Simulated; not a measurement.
**Elastic-constant calculation, with input and output: K$_{2}$S (part 1 of 2)**

System: K$_{2}$S (3 atoms in the cell).
Method: DFT, PBEsol, all-electron LAPW, no spin polarisation.

The structure derives from an entry of the Crystallography Open Database.

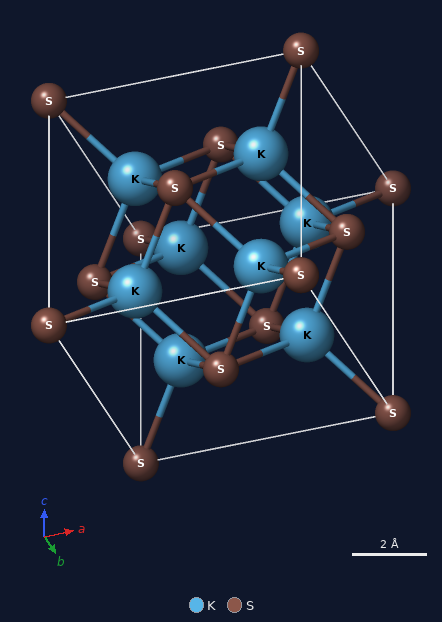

**Figure 1.** The structure as given in the input (ball-and-stick view of the cell 4 times as large as that of the calculation, set on its symmetry axes, seen at an oblique angle). An atom can appear more than once, as a periodic image.

Input file
```yaml
crystal:
  lattice:
    - [0.0, 3.66791132807, 3.66791132807]
    - [3.66791132807, 0.0, 3.66791132807]
    - [3.66791132807, 3.66791132807, 0.0]
  atoms:
    - { symbol: K, position: [0.25, 0.25, 0.25] }
    - { symbol: K, position: [0.75, 0.75, 0.75] }
    - { symbol: S, position: [0.0, 0.0, 0.0] }
kpoints:
  mp_grid: { grid: [6, 6, 6] }
scf:
  occupations: { method: gaussian, width: 0.15 }
  mixing: { preconditioner: resta }
  n_extra_bands: 16
hamiltonian:
  xc: pbesol
  pseudopotentials: { kind: all_electron, lapw: { basis_error: 0.0005 } }
elastic:
  mode: clamped_ion
  stencil: two_point
  amplitude: 0.005
```

Machine: 2 threads of Arm Neoverse V1, 24 GiB of memory available, shared host.

Run as:
```bash
dft run input.yaml --threads 2 --pin off --max-ram 5120MiB --backend cpu --events-out ev --progress --plain --runs-dir out
```

What the program printed
```
LAPW: plane waves up to 6.329 Å⁻¹, error target 5.0e-4 eV per atom; small_component_spin mean_spin; S in spheres of 1.490 Å, 14 of its electrons in bands, Dirac shells []; K in spheres of 1.591 Å, 9 of its electrons in bands, Dirac shells [] (how accurate: hamiltonian.pseudopotentials.lapw.basis_error, Limitations)
scf.n_extra_bands = 16 over 16 filled bands (N_el = 32.0): the run solves 32 bands
Engine: dft, aarch64-unknown-linux-gnu
Pseudopotentials: kind: all_electron
Pseudopotential: K, LAPW, valence charge 9, lapw/all_electron/scalar/gaussian/K, Koelling and Harmon's equation, gaussian nucleus
Pseudopotential: S, LAPW, valence charge 14, lapw/all_electron/scalar/gaussian/S, Koelling and Harmon's equation, gaussian nucleus
Functional definition: PBEsol
  exchange = pbesol_x
  correlation = pbesol_c
Crystal: 3 atoms, lattice volume = 98.693 Å³
Basis set: ecut = 152.59837033300013 eV, 411 PW (Γ), exchange–correlation at level 2
Bands: 32, of which v1, the nominal top of the filled ones, is band 16 counted from 1 (15 counted from 0)
Symmetry: 48 space group operations
Space group: Fm-3m (ITA 225), of the structure as read, at distance tolerance 4.6e-5 Å
k-points: 16 of 216
Non-local potential: K, projectors of the file, none
Non-local potential: S, projectors of the file, none
Initial density: superposition of atomic densities (chi_scale 0.1, normalization cell, long waves kept (reshape's long-wave potential 0.00 eV rms))
Initial wavefunctions: plane waves of lowest kinetic energy (no species holds an atomic orbital)
Functional: x = pbesol(κ = 0.804, μ = 0.12345679012345678), c = pbesol(β = 0.046)
iter 1 solved again at ethr=9.39e-3 eV; its pass at ethr=1.00e-1 eV (dr2=3.00e0 eV) is discarded
SCF iter   1: F=—  HF=-43575.824410 eV  |F-HF|=—  |Δ(HF+E_count)|=         —  Δρ=3.01e-2  dr2=3.00e0  ethr=9.39e-3  ⟨swp⟩=2.0  Hψ=3404  notcnv=0
preconditioner: resta → Resta (q_TF=auto, 2.261 Å⁻¹)  ε∞=1.9, the Penn estimate 1.913700433918376  [insulator: Δε(μ)=3.899 eV  Ē_g=17.487 eV  σ=0.150 eV  W_gap=1.00  ℏωp=16.7 eV]
iter 2 solved again at ethr=6.28e-4 eV; its pass at ethr=9.38e-3 eV (dr2=2.01e-1 eV) is discarded
SCF iter   2: F=—  HF=-43574.527182 eV  |F-HF|=—  |Δ(HF+E_count)|=    1.30e0  Δρ=8.04e-3  dr2=2.01e-1  ethr=6.28e-4  ⟨swp⟩=2.0  Hψ=2438  notcnv=0
SCF iter   3: F=—  HF=-43574.500547 eV  |F-HF|=—  |Δ(HF+E_count)|=         —  Δρ=6.15e-3  dr2=1.38e-1  ethr=6.28e-4  ⟨swp⟩=2.0  Hψ=1324  notcnv=0
the basis was enlarged: its passes take 201.2 KiB over the memory plan, 2 of 2 planned eigensolver slots
SCF iter   4: F=—  HF=-43574.501495 eV  |F-HF|=—  |Δ(HF+E_count)|=   9.48e-4  Δρ=1.28e-3  dr2=2.77e-3  ethr=4.32e-4  ⟨swp⟩=2.0  Hψ=1350  notcnv=0
SCF iter   5: F=—  HF=-43574.501400 eV  |F-HF|=—  |Δ(HF+E_count)|=   9.50e-5  Δρ=2.11e-4  dr2=1.44e-4  ethr=8.65e-6  ⟨swp⟩=2.5  Hψ=1324  notcnv=0
SCF iter   6: F=—  HF=-43574.501746 eV  |F-HF|=—  |Δ(HF+E_count)|=   3.46e-4  Δρ=5.88e-5  dr2=1.11e-5  ethr=4.51e-7  ⟨swp⟩=3.0  Hψ=1364  notcnv=0
SCF iter   7: F=—  HF=-43574.501776 eV  |F-HF|=—  |Δ(HF+E_count)|=   3.06e-5  Δρ=1.56e-5  dr2=7.55e-7  ethr=3.48e-8  ⟨swp⟩=3.0  Hψ=1365  notcnv=0
SCF iter   8: F=—  HF=-43574.501776 eV  |F-HF|=—  |Δ(HF+E_count)|=   3.69e-8  Δρ=2.92e-6  dr2=2.60e-8  ethr=2.36e-9  ⟨swp⟩=2.8  Hψ=1328  notcnv=0
SCF iter   9: F=—  HF=-43574.501776 eV  |F-HF|=—  |Δ(HF+E_count)|=   1.24e-8  Δρ=1.05e-6  dr2=2.80e-9  ethr=8.12e-11  ⟨swp⟩=2.9  Hψ=1333  notcnv=0
SCF iter  10: F=—  HF=-43574.501776 eV  |F-HF|=—  |Δ(HF+E_count)|=  5.09e-11  Δρ=2.64e-7  dr2=2.04e-10  ethr=8.75e-12  ⟨swp⟩=2.6  Hψ=1326  notcnv=0
SCF iter  11: F=—  HF=-43574.501776 eV  |F-HF|=—  |Δ(HF+E_count)|=  2.18e-11  Δρ=2.32e-8  dr2=1.70e-12  ethr=3.80e-12 (applied; sched 1.00e-12)  ⟨swp⟩=2.0  Hψ=1316  notcnv=0
SCF iter  12: F=-43574.501776 eV  HF=-43574.501776 eV  |F-HF|=0.00e0  |Δ(HF+E_count)|=  2.18e-11  Δρ=4.36e-9  dr2=4.33e-14  ethr=3.80e-12 (applied; sched 1.00e-12)  ⟨swp⟩=2.0  Hψ=1316  notcnv=0
SCF 1 converged in 12 iterations: F = -43574.501776 eV  dr2 = 4.33e-14
Crystal: 3 atoms, lattice volume = 98.200 Å³
Basis set: ecut = 153.109160452282 eV, 411 PW (Γ), exchange–correlation at level 2
Symmetry: 16 space group operations
k-points: 30 of 216
Initial density: handed on by an earlier stage of this run
Initial wavefunctions: plane waves of lowest kinetic energy (no species holds an atomic orbital; no wavefunctions were taken with the density)
iter 1 solved again at ethr=4.81e-8 eV; its pass at ethr=1.00e-1 eV (dr2=1.54e-5 eV) is discarded
SCF iter   1: F=—  HF=-43574.501473 eV  |F-HF|=—  |Δ(HF+E_count)|=         —  Δρ=8.44e-5  dr2=1.69e-5  ethr=4.81e-8  ⟨swp⟩=6.8  Hψ=8906  notcnv=0
preconditioner: resta → Resta (q_TF=auto, 2.263 Å⁻¹)  ε∞=1.9, the Penn estimate 1.9462992086784885  [insulator: Δε(μ)=2.353 eV  Ē_g=17.227 eV  σ=0.150 eV  W_gap=1.00  ℏωp=16.8 eV]
SCF iter   2: F=—  HF=-43574.501477 eV  |F-HF|=—  |Δ(HF+E_count)|=   4.42e-6  Δρ=4.57e-5  dr2=4.64e-6  ethr=4.81e-8  ⟨swp⟩=2.0  Hψ=2450  notcnv=0
SCF iter   3: F=—  HF=-43574.501480 eV  |F-HF|=—  |Δ(HF+E_count)|=   2.45e-6  Δρ=2.64e-5  dr2=1.57e-6  ethr=1.45e-8  ⟨swp⟩=2.1  Hψ=2453  notcnv=0
iter 4 solved again at ethr=9.50e-11 eV; its pass at ethr=4.92e-9 eV (dr2=3.04e-8 eV) is discarded
SCF iter   4: F=—  HF=-43574.501481 eV  |F-HF|=—  |Δ(HF+E_count)|=   1.40e-6  Δρ=3.86e-6  dr2=3.04e-8  ethr=9.50e-11  ⟨swp⟩=2.0  Hψ=4186  notcnv=0
SCF iter   5: F=—  HF=-43574.501481 eV  |F-HF|=—  |Δ(HF+E_count)|=   3.34e-8  Δρ=7.52e-7  dr2=9.09e-10  ethr=9.50e-11  ⟨swp⟩=3.0  Hψ=2529  notcnv=0
SCF iter   6: F=—  HF=-43574.501481 eV  |F-HF|=—  |Δ(HF+E_count)|=   2.94e-9  Δρ=1.65e-7  dr2=4.60e-11  ethr=3.98e-12 (applied; sched 2.84e-12)  ⟨swp⟩=3.0  Hψ=2545  notcnv=0
SCF iter   7: F=—  HF=-43574.501481 eV  |F-HF|=—  |Δ(HF+E_count)|=  2.98e-10  Δρ=4.81e-8  dr2=6.18e-12  ethr=3.80e-12 (applied; sched 1.00e-12)  ⟨swp⟩=2.0  Hψ=2450  notcnv=0
SCF iter   8: F=—  HF=-43574.501481 eV  |F-HF|=—  |Δ(HF+E_count)|=  4.37e-11  Δρ=1.97e-8  dr2=1.06e-12  ethr=3.80e-12 (applied; sched 1.00e-12)  ⟨swp⟩=2.0  Hψ=2450  notcnv=0
SCF iter   9: F=-43574.501481 eV  HF=-43574.501481 eV  |F-HF|=2.91e-11  |Δ(HF+E_count)|=  5.09e-11  Δρ=3.51e-9  dr2=1.28e-14  ethr=3.80e-12 (applied; sched 1.00e-12)  ⟨swp⟩=2.0  Hψ=2450  notcnv=0
SCF 2 converged in 9 iterations: F = -43574.501481 eV  dr2 = 1.28e-14
Crystal: 3 atoms, lattice volume = 99.186 Å³
Basis set: ecut = 152.09181914368736 eV, 411 PW (Γ), exchange–correlation at level 2
iter 1 solved again at ethr=6.66e-8 eV; its pass at ethr=1.00e-1 eV (dr2=2.13e-5 eV) is discarded
SCF iter   1: F=—  HF=-43574.501507 eV  |F-HF|=—  |Δ(HF+E_count)|=         —  Δρ=8.38e-5  dr2=1.72e-5  ethr=6.66e-8  ⟨swp⟩=6.7  Hψ=8830  notcnv=0
preconditioner: resta → Resta (q_TF=auto, 2.259 Å⁻¹)  ε∞=1.9, the Penn estimate 1.940074735476591  [insulator: Δε(μ)=2.335 eV  Ē_g=17.197 eV  σ=0.150 eV  W_gap=1.00  ℏωp=16.7 eV]
SCF iter   2: F=—  HF=-43574.501511 eV  |F-HF|=—  |Δ(HF+E_count)|=   4.41e-6  Δρ=4.52e-5  dr2=4.70e-6  ethr=5.36e-8  ⟨swp⟩=2.0  Hψ=2456  notcnv=0
SCF iter   3: F=—  HF=-43574.501513 eV  |F-HF|=—  |Δ(HF+E_count)|=   2.43e-6  Δρ=2.64e-5  dr2=1.63e-6  ethr=1.47e-8  ⟨swp⟩=2.1  Hψ=2458  notcnv=0
iter 4 solved again at ethr=9.99e-11 eV; its pass at ethr=5.09e-9 eV (dr2=3.20e-8 eV) is discarded
SCF iter   4: F=—  HF=-43574.501515 eV  |F-HF|=—  |Δ(HF+E_count)|=   1.45e-6  Δρ=3.89e-6  dr2=3.20e-8  ethr=9.99e-11  ⟨swp⟩=2.0  Hψ=4193  notcnv=0
SCF iter   5: F=—  HF=-43574.501515 eV  |F-HF|=—  |Δ(HF+E_count)|=   3.55e-8  Δρ=7.61e-7  dr2=9.91e-10  ethr=9.99e-11  ⟨swp⟩=3.0  Hψ=2536  notcnv=0
SCF iter   6: F=—  HF=-43574.501515 eV  |F-HF|=—  |Δ(HF+E_count)|=   3.17e-9  Δρ=1.57e-7  dr2=4.52e-11  ethr=3.98e-12 (applied; sched 3.10e-12)  ⟨swp⟩=3.0  Hψ=2556  notcnv=0
SCF iter   7: F=—  HF=-43574.501515 eV  |F-HF|=—  |Δ(HF+E_count)|=  1.31e-10  Δρ=4.47e-8  dr2=5.67e-12  ethr=3.80e-12 (applied; sched 1.00e-12)  ⟨swp⟩=2.0  Hψ=2456  notcnv=0
SCF iter   8: F=—  HF=-43574.501515 eV  |F-HF|=—  |Δ(HF+E_count)|=    0.00e0  Δρ=2.12e-8  dr2=1.21e-12  ethr=3.80e-12 (applied; sched 1.00e-12)  ⟨swp⟩=2.0  Hψ=2456  notcnv=0
SCF iter   9: F=-43574.501515 eV  HF=-43574.501515 eV  |F-HF|=3.64e-11  |Δ(HF+E_count)|=  5.82e-11  Δρ=4.01e-9  dr2=2.93e-14  ethr=3.80e-12 (applied; sched 1.00e-12)  ⟨swp⟩=2.0  Hψ=2456  notcnv=0
SCF 3 converged in 9 iterations: F = -43574.501515 eV  dr2 = 2.93e-14
Crystal: 3 atoms, lattice volume = 98.692 Å³
Basis set: ecut = 152.59900616285478 eV, 411 PW (Γ), exchange–correlation at level 2
Symmetry: 8 space group operations
k-points: 46 of 216
iter 1 solved again at ethr=4.80e-8 eV; its pass at ethr=1.00e-1 eV (dr2=1.54e-5 eV) is discarded
```

Cost: the run behind this (3 atoms in its input) took 33 s (wall time) on 2 threads of Arm Neoverse V1. The machine was shared, and the program was a development build.
